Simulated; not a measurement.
# AgBiSCl2: one candidate structure, part 2 of 3

Aim: relax AgBiSCl2 from this start, structure reported for this formula (Cmcm, No. 63), and see where it ends.

DFT PBE, scalar-relativistic, plane waves, PAW. Earlier steps stand in the parts before.

## (3) Coarse relaxation

The input, input.yaml:

```yaml
crystal:
  lattice:
    - [1.9855, -6.856, 0.0]
    - [1.9855, 6.856, 0.0]
    - [0.0, 0.0, 8.824]
  atoms:
    - { symbol: Ag, position: [0.0, 0.0, 0.0] }
    - { symbol: Ag, position: [0.0, 0.0, 0.5] }
    - { symbol: Bi, position: [0.70848, 0.29152, 0.75] }
    - { symbol: Bi, position: [0.29152, 0.70848, 0.25] }
    - { symbol: S, position: [0.08097, 0.91903, 0.75] }
    - { symbol: S, position: [0.91903, 0.08097, 0.25] }
    - { symbol: Cl, position: [0.65622, 0.34378, 0.06215] }
    - { symbol: Cl, position: [0.34378, 0.65622, 0.56215] }
    - { symbol: Cl, position: [0.34378, 0.65622, 0.93785] }
    - { symbol: Cl, position: [0.65622, 0.34378, 0.43785] }
basis:
  ecutwfc: 420
kpoints:
  mp_grid: { grid: [4, 4, 2] }
hamiltonian:
  xc: pbe
scf:
  occupations: { method: gaussian, width: 0.1 }
  lower_state_search: "off"
output:
  forces: true
  stress: true
  eigenvalues: true
relax:
  adjacent_minimum: "off"
  f_tol: 0.04
  max_steps: 70
  cell: { stress_tol: 0.4 }
```

Run with:

```bash
$ dft run input.yaml --threads 1 --pin off --max-ram 2560MiB --backend cpu --events-out ev --progress --plain --runs-dir out
```

Output:

```text
Warning: RAYON_NUM_THREADS=1 ignored (pool sized by the plan → 1); use --threads N
Engine: dft, aarch64-unknown-linux-gnu
Pseudopotentials: kind: paw
Pseudopotential: Ag, paw, valence charge 19, recommended cutoff 420 eV (normal), Ag.paw
Pseudopotential: Bi, paw, valence charge 15, recommended cutoff 420 eV (normal), Bi.paw
Pseudopotential: S, paw, valence charge 6, recommended cutoff 420 eV (normal), S.paw
Pseudopotential: Cl, paw, valence charge 7, recommended cutoff 420 eV (normal), Cl.paw
Functional definition: PBE
  parameter kappa = 0.804
  parameter beta = 0.06672455060314922
  exchange = pbe_x(kappa = kappa, mu = beta*pi^2/3)
  correlation = pbe_c(beta = beta)
Crystal: 10 atoms, lattice volume = 240.235 Å³
Basis set: ecut = 420 eV, 4665 PW (Γ), exchange–correlation on 96×96×120 points (8 copies of the dense FFT grid, shifted against one another)
Bands: 65, of which v1, the nominal top of the filled ones, is band 54 counted from 1 (53 counted from 0)
Symmetry: 8 space group operations
Space group: Cmcm (ITA 63), of the structure as read, at distance tolerance 6.2e-5 Å
k-points: 14 of 32
Non-local potential: Ag, projectors of the file, l = 0: 3, l = 1: 2, l = 2: 2, l = 3: 1
Non-local potential: Bi, projectors of the file, l = 0: 2, l = 1: 2, l = 2: 2, l = 3: 2
Non-local potential: S, projectors of the file, l = 0: 2, l = 1: 2, l = 2: 2
Non-local potential: Cl, projectors of the file, l = 0: 2, l = 1: 2, l = 2: 2
PAW form: soft (Blöchl's): semilocal exchange-correlation on the pseudo side does not see the compensation charge
PAW one-centre angular grid: Ag, 590 points (default); XC on 64 Gauss nodes
PAW one-centre angular grid: Bi, 590 points (default); XC on 64 Gauss nodes
PAW one-centre angular grid: S, 110 points (default); XC on 64 Gauss nodes
PAW one-centre angular grid: Cl, 110 points (default); XC on 64 Gauss nodes
Initial density: superposition of atomic densities (neutral atoms: chi_scale 0, normalization atom), corrected by the library's trained network
Initial wavefunctions: pseudopotential atomic-orbital guess
Functional: x = pbe(κ = 0.804, μ = 0.2195149727645171), c = pbe(β = 0.06672455060314922)
SCF iter   1: F=—  HF=-46102.351373 eV  |F-HF|=—  |Δ(HF+E_count)|=         —  Δρ=1.73e-3  dr2=9.02e-3  ethr=1.77e-3  ⟨swp⟩=8.6  Hψ=3717  notcnv=0
preconditioner: auto → Resta (q_TF=auto, 2.388 Å⁻¹)  ε∞=4.0  [insulator: Δε(μ)=1.054 eV  Ē_g=13.171 eV  σ=0.100 eV  W_gap=1.00  n_scr=62 (ndim 8)  ℏωp=23.0 eV  f_vac=0.046  D(μ)=0.00/eV (n_scr^D=0)  ε∞_Penn≈4.0]
SCF iter   2: F=—  HF=-46102.352730 eV  |F-HF|=—  |Δ(HF+E_count)|=   1.36e-3  Δρ=7.50e-4  dr2=8.72e-4  ethr=8.35e-6  ⟨swp⟩=2.2  Hψ=1556  notcnv=0
SCF iter   3: F=—  HF=-46102.353253 eV  |F-HF|=—  |Δ(HF+E_count)|=   5.23e-4  Δρ=3.03e-4  dr2=1.44e-4  ethr=8.07e-7  ⟨swp⟩=2.1  Hψ=1242  notcnv=0
SCF iter   4: F=—  HF=-46102.353407 eV  |F-HF|=—  |Δ(HF+E_count)|=   1.54e-4  Δρ=6.90e-5  dr2=1.13e-5  ethr=1.33e-7  ⟨swp⟩=2.0  Hψ=1336  notcnv=0
SCF iter   5: F=—  HF=-46102.353620 eV  |F-HF|=—  |Δ(HF+E_count)|=   2.12e-4  Δρ=2.52e-5  dr2=1.46e-6  ethr=1.05e-8  ⟨swp⟩=2.0  Hψ=1584  notcnv=0
SCF iter   6: F=—  HF=-46102.353620 eV  |F-HF|=—  |Δ(HF+E_count)|=   6.25e-7  Δρ=8.60e-6  dr2=2.07e-7  ethr=1.35e-9  ⟨swp⟩=2.0  Hψ=1584  notcnv=0
SCF iter   7: F=-46102.353620 eV  HF=-46102.353620 eV  |F-HF|=2.04e-8  |Δ(HF+E_count)|=   1.57e-7  Δρ=2.80e-6  dr2=2.08e-8  ethr=9.26e-11  ⟨swp⟩=9.7  Hψ=3840  notcnv=0
SCF 1 converged in 7 iterations: F = -46102.353620 eV  dr2 = 2.08e-8
relax step   1: F+E_penalty+E_count = -46102.35362039 eV  Δ(F+E_penalty+E_count) = +0.000e0 eV  max|allowed force component| = 3.870e-1 eV/Å  Δτ_max = 0.0000 Å  P = +1.891 GPa  Ω = 240.235 Å³  (7 SCF iters, dr2 threshold 1.00e-7 eV, accepted)
Crystal: 10 atoms, lattice volume = 251.550 Å³
Basis set: ecut = 420 eV, 4913 PW (Γ), exchange–correlation on 96×96×120 points (8 copies of the dense FFT grid, shifted against one another)
Initial density: handed on by an earlier stage of this run
Initial wavefunctions: those handed on with the density
iter 1 solved again at ethr=3.00e-5 eV; its pass at ethr=3.10e-3 eV (dr2=3.23e-2 eV) is discarded
SCF iter   1: F=—  HF=-46102.400749 eV  |F-HF|=—  |Δ(HF+E_count)|=         —  Δρ=3.11e-3  dr2=3.10e-2  ethr=3.00e-5  ⟨swp⟩=2.4  Hψ=4785  notcnv=0
preconditioner: auto → Resta (q_TF=auto, 2.370 Å⁻¹)  ε∞=5.9  [insulator: Δε(μ)=0.983 eV  Ē_g=8.996 eV  σ=0.100 eV  W_gap=1.00  n_scr=62 (ndim 8)  ℏωp=19.9 eV  f_vac=0.055  D(μ)=0.00/eV (n_scr^D=0)  ε∞_Penn≈5.9]
SCF iter   2: F=—  HF=-46102.394959 eV  |F-HF|=—  |Δ(HF+E_count)|=   5.79e-3  Δρ=1.56e-3  dr2=6.30e-3  ethr=2.87e-5  ⟨swp⟩=2.8  Hψ=1437  notcnv=0
SCF iter   3: F=—  HF=-46102.394225 eV  |F-HF|=—  |Δ(HF+E_count)|=   7.34e-4  Δρ=5.26e-4  dr2=9.63e-4  ethr=5.83e-6  ⟨swp⟩=2.5  Hψ=1529  notcnv=0
SCF iter   4: F=—  HF=-46102.394420 eV  |F-HF|=—  |Δ(HF+E_count)|=   1.95e-4  Δρ=2.29e-4  dr2=1.25e-4  ethr=8.91e-7  ⟨swp⟩=2.0  Hψ=1322  notcnv=0
SCF iter   5: F=—  HF=-46102.394440 eV  |F-HF|=—  |Δ(HF+E_count)|=   2.05e-5  Δρ=6.77e-5  dr2=1.29e-5  ethr=1.16e-7  ⟨swp⟩=2.0  Hψ=1638  notcnv=0
SCF iter   6: F=—  HF=-46102.394452 eV  |F-HF|=—  |Δ(HF+E_count)|=   1.19e-5  Δρ=2.00e-5  dr2=1.51e-6  ethr=1.19e-8  ⟨swp⟩=2.0  Hψ=1350  notcnv=0
SCF iter   7: F=-46102.394454 eV  HF=-46102.394454 eV  |F-HF|=1.19e-7  |Δ(HF+E_count)|=   1.95e-6  Δρ=5.81e-6  dr2=1.81e-7  ethr=9.26e-10  ⟨swp⟩=6.9  Hψ=3656  notcnv=0
SCF 2 converged in 7 iterations: F = -46102.394454 eV  dr2 = 1.81e-7
relax step   2: F+E_penalty+E_count = -46102.39445396 eV  Δ(F+E_penalty+E_count) = -4.083e-2 eV  max|allowed force component| = 4.305e-1 eV/Å  Δτ_max = 0.0514 Å  P = -0.918 GPa  Ω = 251.550 Å³  energy of the carried Pulay correction = -1.768e-3 eV  (7 SCF iters, dr2 threshold 1.00e-6 eV, accepted)
Crystal: 10 atoms, lattice volume = 251.367 Å³
Basis set: ecut = 420 eV, 4921 PW (Γ), exchange–correlation on 96×96×120 points (8 copies of the dense FFT grid, shifted against one another)
iter 1 solved again at ethr=1.27e-5 eV; its pass at ethr=3.10e-3 eV (dr2=1.37e-2 eV) is discarded
SCF iter   1: F=—  HF=-46102.439287 eV  |F-HF|=—  |Δ(HF+E_count)|=         —  Δρ=2.46e-3  dr2=1.34e-2  ethr=1.27e-5  ⟨swp⟩=1.9  Hψ=4147  notcnv=0
preconditioner: auto → Resta (q_TF=auto, 2.370 Å⁻¹)  ε∞=5.8  [insulator: Δε(μ)=1.002 eV  Ē_g=9.031 eV  σ=0.100 eV  W_gap=1.00  n_scr=62 (ndim 8)  ℏωp=19.9 eV  f_vac=0.057  D(μ)=0.00/eV (n_scr^D=0)  ε∞_Penn≈5.8]
SCF iter   2: F=—  HF=-46102.436687 eV  |F-HF|=—  |Δ(HF+E_count)|=   2.60e-3  Δρ=1.21e-3  dr2=3.00e-3  ethr=1.24e-5  ⟨swp⟩=2.4  Hψ=1354  notcnv=0
SCF iter   3: F=—  HF=-46102.436263 eV  |F-HF|=—  |Δ(HF+E_count)|=   4.24e-4  Δρ=2.82e-4  dr2=2.64e-4  ethr=2.77e-6  ⟨swp⟩=2.0  Hψ=1287  notcnv=0
SCF iter   4: F=—  HF=-46102.436455 eV  |F-HF|=—  |Δ(HF+E_count)|=   1.92e-4  Δρ=1.58e-4  dr2=6.63e-5  ethr=2.45e-7  ⟨swp⟩=2.3  Hψ=1546  notcnv=0
SCF iter   5: F=—  HF=-46102.436448 eV  |F-HF|=—  |Δ(HF+E_count)|=   7.22e-6  Δρ=4.17e-5  dr2=4.95e-6  ethr=6.14e-8  ⟨swp⟩=2.0  Hψ=1638  notcnv=0
SCF iter   6: F=-46102.436453 eV  HF=-46102.436452 eV  |F-HF|=3.72e-7  |Δ(HF+E_count)|=   4.05e-6  Δρ=1.12e-5  dr2=5.36e-7  ethr=9.26e-10  ⟨swp⟩=8.2  Hψ=4072  notcnv=0
SCF 3 converged in 6 iterations: F = -46102.436453 eV  dr2 = 5.36e-7
relax step   3: F+E_penalty+E_count = -46102.43645268 eV  Δ(F+E_penalty+E_count) = -4.200e-2 eV  max|allowed force component| = 3.710e-2 eV/Å  Δτ_max = 0.0465 Å  P = -0.302 GPa  Ω = 251.367 Å³  energy of the carried Pulay correction = -1.740e-3 eV  (6 SCF iters, dr2 threshold 1.00e-6 eV, accepted)
[... 10 lines left out ...]
relax step   4: F+E_penalty+E_count = -46102.44318762 eV  Δ(F+E_penalty+E_count) = -6.735e-3 eV  max|allowed force component| = 4.875e-2 eV/Å  Δτ_max = 0.0063 Å  P = +0.044 GPa  Ω = 250.344 Å³  energy of the carried Pulay correction = -1.583e-3 eV  (5 SCF iters, dr2 threshold 1.00e-6 eV, accepted)
[... 11 lines left out ...]
relax step   5: F+E_penalty+E_count = -46102.44522339 eV  Δ(F+E_penalty+E_count) = -2.036e-3 eV  max|allowed force component| = 2.152e-2 eV/Å  Δτ_max = 0.0087 Å  P = +0.074 GPa  Ω = 250.823 Å³  energy of the carried Pulay correction = -1.657e-3 eV  (6 SCF iters, dr2 threshold 1.49e-7 eV, accepted)
Basis set: ecut = 420 eV, 4905 PW (Γ), exchange–correlation on 100×100×120 points (8 copies of the dense FFT grid, shifted against one another)
Initial wavefunctions: pseudopotential atomic-orbital guess (no wavefunctions were taken with the density)
iter 1 solved again at ethr=2.08e-7 eV; its pass at ethr=3.10e-3 eV (dr2=2.24e-4 eV) is discarded
SCF iter   1: F=—  HF=-46102.444009 eV  |F-HF|=—  |Δ(HF+E_count)|=         —  Δρ=2.06e-4  dr2=3.96e-6  ethr=2.08e-7  ⟨swp⟩=4.1  Hψ=6027  notcnv=0
preconditioner: auto → Resta (q_TF=auto, 2.371 Å⁻¹)  ε∞=5.8  [insulator: Δε(μ)=1.041 eV  Ē_g=9.053 eV  σ=0.100 eV  W_gap=1.00  n_scr=62 (ndim 8)  ℏωp=19.9 eV  f_vac=0.058  D(μ)=0.00/eV (n_scr^D=0)  ε∞_Penn≈5.8]
SCF iter   2: F=—  HF=-46102.445999 eV  |F-HF|=—  |Δ(HF+E_count)|=   1.99e-3  Δρ=1.04e-4  dr2=1.02e-6  ethr=3.66e-9  ⟨swp⟩=2.1  Hψ=1526  notcnv=0
SCF iter   3: F=—  HF=-46102.446601 eV  |F-HF|=—  |Δ(HF+E_count)|=   6.02e-4  Δρ=1.22e-5  dr2=7.42e-8  ethr=9.40e-10  ⟨swp⟩=2.0  Hψ=1330  notcnv=0
SCF iter   4: F=-46102.446607 eV  HF=-46102.446607 eV  |F-HF|=8.59e-9  |Δ(HF+E_count)|=   6.20e-6  Δρ=1.21e-6  dr2=2.82e-9  ethr=5.93e-12  ⟨swp⟩=5.6  Hψ=4484  notcnv=0
SCF 6 converged in 4 iterations: F = -46102.446607 eV  dr2 = 2.82e-9
relax step   6: F+E_penalty+E_count = -46102.44660732 eV  Δ(F+E_penalty+E_count) = -1.384e-3 eV  max|allowed force component| = 2.136e-2 eV/Å  Δτ_max = 0.0000 Å  P = +0.070 GPa  Ω = 250.823 Å³  stress off target by 1.00e-1 GPa  SCF on the basis re-selected at this cell (its energy is not comparable with the rows above)  (4 SCF iters)
basis re-selected at this cell: Δ(F+E_penalty+E_count) = -1.384e-3 eV, ΔP = -0.004 GPa vs the last step (what re-selecting the basis moved, of the pressure what is left beyond the Pulay correction that the steps carried, after the strain that the cell walked since its last selection, with what the two solves' SCF thresholds leave and, on support functions, any second-order correction that the steps lacked; it is no measure of the basis error at this ecutwfc). The dense FFT grid was sized anew with the basis: this SCF ran on 50×50×60 points, the steps before it on 48×48×60, so part of this shift can come from that change (see relax.cell in the input reference). This SCF's stress stands 1.00e-1 GPa from its target on what of the cell is left free (relax.cell.stress_tol is 4.00e-1 GPa) and its largest allowed force component is 2.14e-2 eV/Å (relax.f_tol is 4.00e-2 eV/Å): within both
SCF converged after 4 iterations
Free energy (F): -46102.446607 eV
Harris-Foulkes:  -46102.446607 eV  (|F-HF|=8.59e-9)
Internal energy: -46102.446607 eV  (E = F + TS)
E sigma→0 (E₀):  -46102.446607 eV
Fermi energy:    7.268515 eV
--- Per-component energies (eV) ---
  E_band       = -1102.742952
  E_kinetic    = 2511.210145
  E_local      = -11314.591224  (includes V_loc(G=0)·N_el)
  E_nonlocal   = 1461.305055
  E_hartree    = 4527.468444
  E_xc         = -1292.239728
  E_vxc        = -1416.704334  (∫ρ·V_xc dr)
  E_paw        = -32971.294283  (= ΣΔE_a)
  E_vpaw       = -1398.898780  (= ΣTr[D̂ρ^β])
  E_aug_tail   = 0.000144  (compensation charges beyond the density's cutoff)
  E_ewald      = -9024.305160
  E_smearing   = -0.000000  (= −TS)
  E_closure    = -0.000000  (closes the sum)
  Σ components = -46102.446607   (vs F -46102.446607, Δ=0.00e0)
--- Forces (eV/Å), atoms counted from 1 ---
  atom   1  Ag    -0.00000000     0.00000000    -0.00000000
  atom   2  Ag    -0.00000000     0.00000000     0.00000000
  atom   3  Bi     0.00000000    -0.00697754     0.00000000
  atom   4  Bi    -0.00000000     0.00697754    -0.00000000
  atom   5  S      0.00000000     0.02136133     0.00000000
  atom   6  S     -0.00000000    -0.02136133    -0.00000000
  atom   7  Cl     0.00000000    -0.00174998     0.00295194
  atom   8  Cl    -0.00000000     0.00174998     0.00295194
  atom   9  Cl    -0.00000000     0.00174998    -0.00295194
  atom  10  Cl     0.00000000    -0.00174998    -0.00295194
  max |Σ_I F_I| component: 2.60e-18 eV/Å
--- Stress (GPa, compression-positive) ---
        0.089968      -0.000000      -0.000000
       -0.000000       0.100108      -0.000000
       -0.000000      -0.000000       0.020031
  P = ⅓ Tr σ = 0.0700 GPa (0.700 kbar)
--- Band table (eV; the first three rows and the last of 14) ---
  k-point 0: bands = ["-83.3979", "-83.3979", "-46.9896", "-46.9891", "-46.8856", "-46.8856", "-46.8650", "-46.8649", "-16.5383", "-16.5375", "-16.5078", "-16.5052", "-16.5010", "-16.4988", "-16.4937", "-16.4932", "-16.4875", "-16.4873", "-8.5235", "-7.9617", "-7.7831", "-7.5238", "-6.4106", "-6.1518", "-3.0864", "-2.8053", "1.7636", "2.3636", "2.4111", "2.6969", "2.8226", "3.1546", "3.5155", "3.5793", "3.6435", "3.6948", "3.7118", "3.9933", "4.1427", "4.1711", "4.2322", "4.2836", "4.4147", "4.4871", "4.5704", "4.5710", "4.6923", "4.7504", "5.0265", "5.0629", "5.0942", "5.4640", "5.8112", "6.2015", "7.9681", "8.9628", "9.4384", "9.8620", "10.0864", "10.1501", "10.3883", "11.6651", "12.4814", "12.8558", "13.2691"]
  k-point 1: bands = ["-83.3979", "-83.3979", "-46.9894", "-46.9894", "-46.8856", "-46.8856", "-46.8649", "-46.8649", "-16.5380", "-16.5380", "-16.5064", "-16.5064", "-16.4999", "-16.4999", "-16.4934", "-16.4934", "-16.4874", "-16.4874", "-8.2897", "-8.2897", "-7.6564", "-7.6564", "-6.2092", "-6.2092", "-2.9635", "-2.9635", "1.8813", "1.8813", "2.7071", "2.7071", "2.9074", "2.9074", "3.1016", "3.1016", "3.7972", "3.7972", "3.8487", "3.8487", "4.2363", "4.2363", "4.4938", "4.4938", "4.5878", "4.5878", "4.6624", "4.6624", "4.6808", "4.6808", "5.1948", "5.1948", "5.3373", "5.3373", "5.9260", "5.9260", "8.6598", "8.6598", "9.4026", "9.4026", "9.7945", "9.7945", "10.6115", "10.6115", "12.9166", "12.9166", "13.9049"]
  k-point 2: bands = ["-83.3979", "-83.3978", "-46.9895", "-46.9891", "-46.8859", "-46.8859", "-46.8649", "-46.8649", "-16.5306", "-16.5290", "-16.5066", "-16.5051", "-16.5049", "-16.5035", "-16.4978", "-16.4971", "-16.4841", "-16.4840", "-8.3191", "-7.8556", "-7.7958", "-7.5484", "-6.0609", "-5.8997", "-3.4745", "-3.1301", "1.7905", "1.9675", "2.3555", "2.6855", "2.8369", "2.8761", "3.0481", "3.3264", "3.3644", "3.5524", "3.6059", "3.6817", "3.8223", "3.8842", "4.0085", "4.1438", "4.2038", "4.3345", "4.3614", "4.5520", "4.5983", "4.9253", "5.0489", "5.2772", "5.4263", "5.5356", "6.0867", "6.6202", "8.6085", "9.2176", "9.6415", "9.7568", "9.8123", "9.9709", "11.3702", "11.7440", "13.0521", "13.3343", "13.5386"]
  k-point 13: bands = ["-83.3979", "-83.3979", "-46.9894", "-46.9894", "-46.8856", "-46.8856", "-46.8649", "-46.8649", "-16.5380", "-16.5380", "-16.5064", "-16.5064", "-16.4999", "-16.4999", "-16.4934", "-16.4934", "-16.4874", "-16.4874", "-8.2571", "-8.2571", "-7.6935", "-7.6935", "-6.2231", "-6.2231", "-2.9330", "-2.9330", "1.7684", "1.7684", "2.8090", "2.8090", "3.2358", "3.2358", "3.4576", "3.4576", "3.6041", "3.6041", "3.7117", "3.7117", "3.8498", "3.8498", "4.0630", "4.0630", "4.2688", "4.2688", "4.7604", "4.7604", "5.1085", "5.1085", "5.3022", "5.3022", "5.3368", "5.3368", "6.3799", "6.3799", "8.4834", "8.4834", "8.9746", "8.9746", "9.6043", "9.6043", "11.3555", "11.3555", "12.3674", "12.3674", "13.5273"]
--- Relaxed structure (5 steps of the walk, 5 accepted, 1 SCFs on fresh bases) ---
  F+E_penalty+E_count = -46102.44660732 eV   max|allowed force component| = 2.136e-2 eV/Å   (the final SCF, on the basis selected at the relaxed cell)
  cell:  # Å, volume = 250.8232 Å³
    - [2.0393279440051595, -7.055033798080408, 0.0]
    - [2.0393279440051595, 7.055033798080408, 0.0]
    - [0.0, 0.0, 8.716688988826464]
  atoms:
    - { symbol: Ag, position: [-3.162783466993897e-21, 3.1627834669938776e-21, -7.863660362542192e-20] }
    - { symbol: Ag, position: [-3.162783466993897e-21, 3.1627834669938776e-21, 0.5] }
    - { symbol: Bi, position: [0.708295723724033, 0.29170427627596685, 0.75] }
    - { symbol: Bi, position: [0.29170427627596685, 0.708295723724033, 0.25] }
    - { symbol: S, position: [0.08196695196776854, 0.9180330480322314, 0.75] }
    - { symbol: S, position: [0.9180330480322314, 0.08196695196776854, 0.25] }
    - { symbol: Cl, position: [0.6589117048590756, 0.3410882951409243, 0.062078604069205054] }
    - { symbol: Cl, position: [0.3410882951409243, 0.6589117048590756, 0.5620786040692052] }
    - { symbol: Cl, position: [0.3410882951409243, 0.6589117048590756, 0.9379213959307948] }
    - { symbol: Cl, position: [0.6589117048590756, 0.3410882951409243, 0.43792139593079493] }
```

It took 79 s on 1 thread of Arm Neoverse V2, shared host; peak memory 0.61 GiB.

The steps of the relaxation:

```
step  E - E(step 1) (eV/cell)  largest force component (eV/Å)  pressure (GPa)  volume (Å³)
   1                   0.0000                          0.3870            1.89       240.23
   2                  -0.0408                          0.4305           -0.92       251.55
   3                  -0.0828                          0.0371           -0.30       251.37
   4                  -0.0896                          0.0487            0.04       250.34
   5                  -0.0916                          0.0215            0.07       250.82
   6                  -0.0930                          0.0214            0.07       250.82
```

Step 1 is the start. Step 6 repeats the geometry before it on a plane-wave basis chosen anew for that cell, so its energy need not be comparable with the rows above.

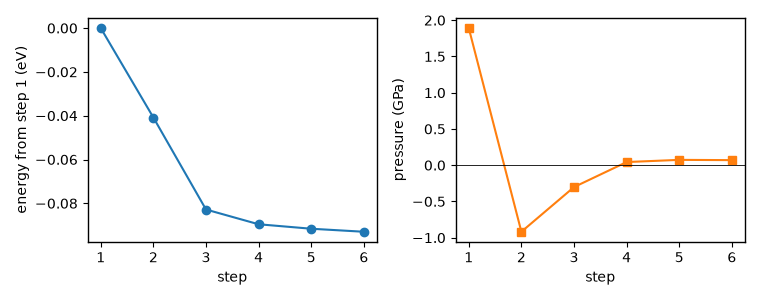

Energy and pressure along the relaxation.

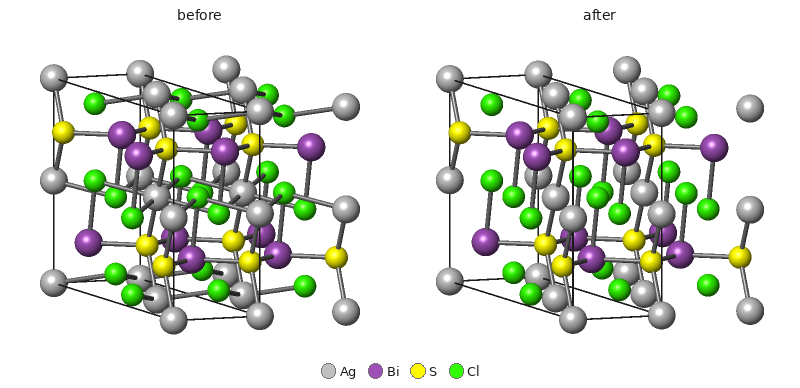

The structure before (left) and after (right) the relaxation, drawn at the same scale.

Lengths and angles in the start's conventional setting:

|  | before | after | change |
| --- | --- | --- | --- |
| a (Å) | 3.971 | 4.079 | +2.7 % |
| b (Å) | 13.712 | 14.110 | +2.9 % |
| c (Å) | 8.824 | 8.717 | -1.2 % |
| volume (Å³/atom) | 24.02 | 25.08 | +4.4 % |
| shortest distance (Å) | 2.470 | 2.467 | -0.1 % |
| space group (0.01 Å) | Cmcm | Cmcm | same |

Forces and stress were held to the start's 8 operations: a distortion of lower symmetry was not tested.

[end of part 2 of 3]
